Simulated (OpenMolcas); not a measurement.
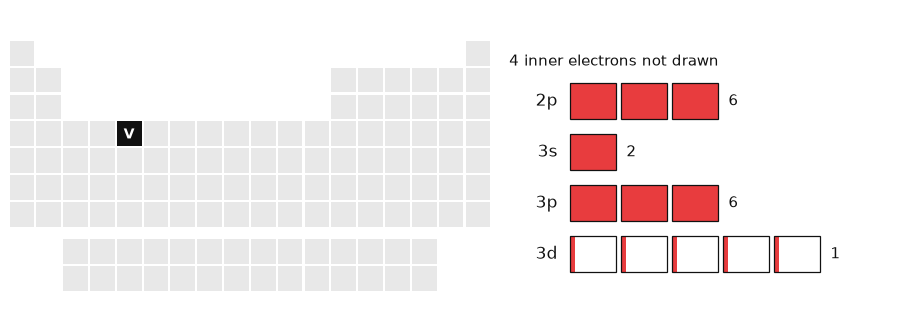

Figure 1. Left, the place of vanadium in the periodic table; right, the outer shells of the leading configuration of the lowest level: a box for each of the 2l + 1 orbitals, shaded by the share of the shell that is filled, with the electron count at the right.

**Run report: V⁴⁺, multiconfigurational calculation**

V⁴⁺, among 6 point charges of −1 e at 2.1 Å, tetragonal octahedron (D4h), axial distortion 0.93, whose field is part of the energies. Computed at this level: state-averaged SS-CASPT2, IPEA shift 0.25, imaginary shift 0.1 hartree, closed shells 3s 3p correlated, active space 1 electron in the shell 3d, basis ANO-RCC-VDZP, DKH2 scalar Hamiltonian, spin-orbit coupling by RASSI with atomic mean-field integrals (OpenMolcas).

**Summary**

- outcome: converged
- energy of the lowest spin-free term: −951.08464 hartree
- energy of the lowest spin-orbit level: −951.08496 hartree
- CASPT2 correlation energy: −0.1932 hartree
- largest spread among components of a term: 0.0 cm⁻¹
- lowest reference weight: 0.966
- hardware: 1 CPU thread, shared host

**Remarks**

Limits: point charges lack covalency, field too small at true ligand charges.

**Input file**
```
&GATEWAY
Coord
1

V 0.0 0.0 0.0
Basis=ANO-RCC-VDZP
Group=XYZ
NoMove
AngMom=0.0 0.0 0.0
AMFI
XField
3 Angstrom 0
2.100000 0.000000 0.000000 -1.000000
0.000000 2.100000 0.000000 -1.000000
0.000000 0.000000 1.953000 -1.000000
&SEWARD
&RASSCF
FileOrb=start.orb
Symmetry=1
Spin=2
nActEl=1 0 0
Inactive=3 6
Ras2=5 0
CIRoot=5 5 1
SDav=5
CIMx=300
Iter=120 100
PrWF=0.3
OrbListing=Nothing
MaxOrb=0
>>> COPY $Project.JobIph JOB001
&RASSI
NrOfJobIphs=1 5
1 2 3 4 5
IphNames
JOB001
EJob
SpinOrbit
DIPRint=1.0
SOCoupling=1000.0
Subsets=2
Property=9
'ANGMOM' 1 'ANGMOM' 2 'ANGMOM' 3 'MLTPL  1' 1 'MLTPL  1' 2 'MLTPL  1' 3
'AMFI' 1 'AMFI' 2 'AMFI' 3
SOProperty=3
'ANGMOM' 1 'ANGMOM' 2 'ANGMOM' 3
>>> COPY JOB001 $Project.JobIph
&CASPT2
Multistate=5 1 2 3 4 5
NoMult
Frozen=2 3
IPEA=0.25
Imaginary=0.1
MaxIter=60
WThr=0.0 0.3 0.05
PrWF=0.5
NoMix
```

The file start.orb holds starting orbitals from an earlier step. A driver script formed the levels outside the program, from RASSI's spin-orbit matrix and the CASPT2 energies (for multi-state variants, the effective Hamiltonian), averaged over the components of each term or state. The log and the time are those of the CASPT2 step.

Launched with:
```bash
OMP_NUM_THREADS=1 MOLCAS_MEM=1689 MOLCAS_PROJECT=a pymolcas a.inp > a.log  # once for each step of the input, in one work folder
```

**The program's output (extracts)**
```
--- CASPT2 ---
Orbital specifications:
      -----------------------

      Symmetry species                           1   2
                                                ag  au
      Frozen orbitals                            2   3
      Inactive orbitals                          1   3
      Active orbitals                            5   0
      Secondary orbitals                         7  13
      Deleted orbitals                           0   0
      Number of basis functions                 15  19
Type of calculation                        SS-CASPT2
      Fock operator                              state-specific
      IPEA shift                                 0.25
      Real shift                                 0.00
      Imaginary shift                            0.10
      The input orbitals will be transformed to quasi-canonical
Reference energy:        -950.8914633547
      E2 (Non-variational):      -0.1931059912
      Shift correction:          -0.0000664652
      E2 (Variational):          -0.1931724565
      Total energy:            -951.0846358111
      Residual norm:              0.0000002509
      Reference weight:           0.96637
      Contributions to the CASPT2 correlation energy
      Active & Virtual Only:         -0.0000000002
      One Inactive Excited:          -0.0365072976
      Two Inactive Excited:          -0.1565986935
Reference energy:        -950.8879410980
      E2 (Non-variational):      -0.1930945220
      Shift correction:          -0.0000664561
      E2 (Variational):          -0.1931609781
      Total energy:            -951.0811020761
      Residual norm:              0.0000002512
      Reference weight:           0.96637
      Contributions to the CASPT2 correlation energy
      Active & Virtual Only:         -0.0000000001
      One Inactive Excited:          -0.0364819894
      Two Inactive Excited:          -0.1566125326
::    CASPT2 Root  1     Total energy:   -951.08463581
::    CASPT2 Root  2     Total energy:   -951.08110208
::    CASPT2 Root  3     Total energy:   -951.08110208
::    CASPT2 Root  4     Total energy:   -951.07709583
::    CASPT2 Root  5     Total energy:   -951.07054247
```

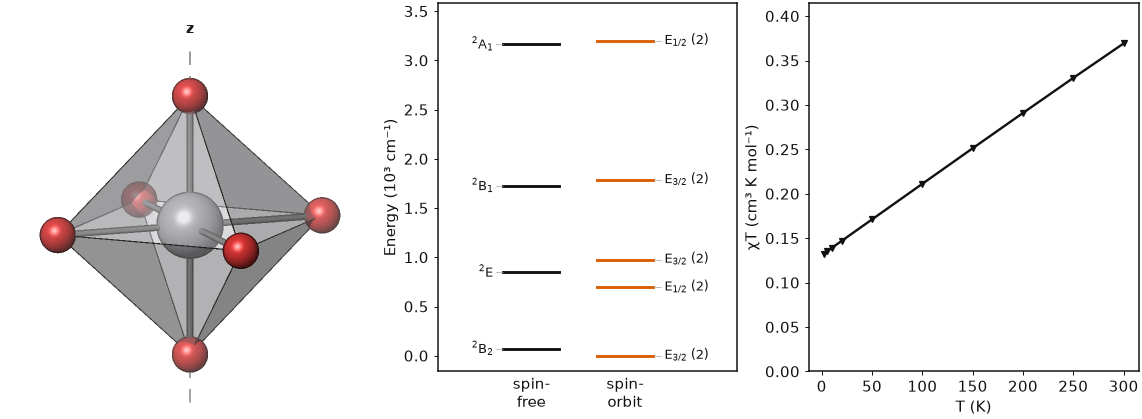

Figure 2. V⁴⁺ (3d) among 6 point charges of −1 e at 2.1 Å, arranged as: tetragonal octahedron (D4h), axial distortion 0.93, with its levels and susceptibility. Labels give the representation in O, Td, D4 or D3 as the site allows (double group for half-integer spin) where it could be assigned and, in brackets, the degeneracy; spin-free states, where drawn, share the zero of the spin-orbit levels. Powder susceptibility by Van Vleck's formula. The ground level is E₃/₂, a Kramers doublet, 100 % from states of spin multiplicity 2. Its principal g values are 0.60, 1.39 and 1.39, easy-plane. The next level lies at 694 cm⁻¹ (E₁/₂). The lowest spin-free state is ²B₂, from the free-ion D term; of the same spin there follow at 776 cm⁻¹ (²E), 1,650 cm⁻¹ (²B₁) and 3,090 cm⁻¹ (²A₁) above it. χT is 0.133 cm³ K mol⁻¹ at 2 K and 0.369 at 300 K, an effective moment of 1.72 μB.

Run time: the OpenMolcas run behind this took 0.47 s of wall time on one thread (processor not recorded).
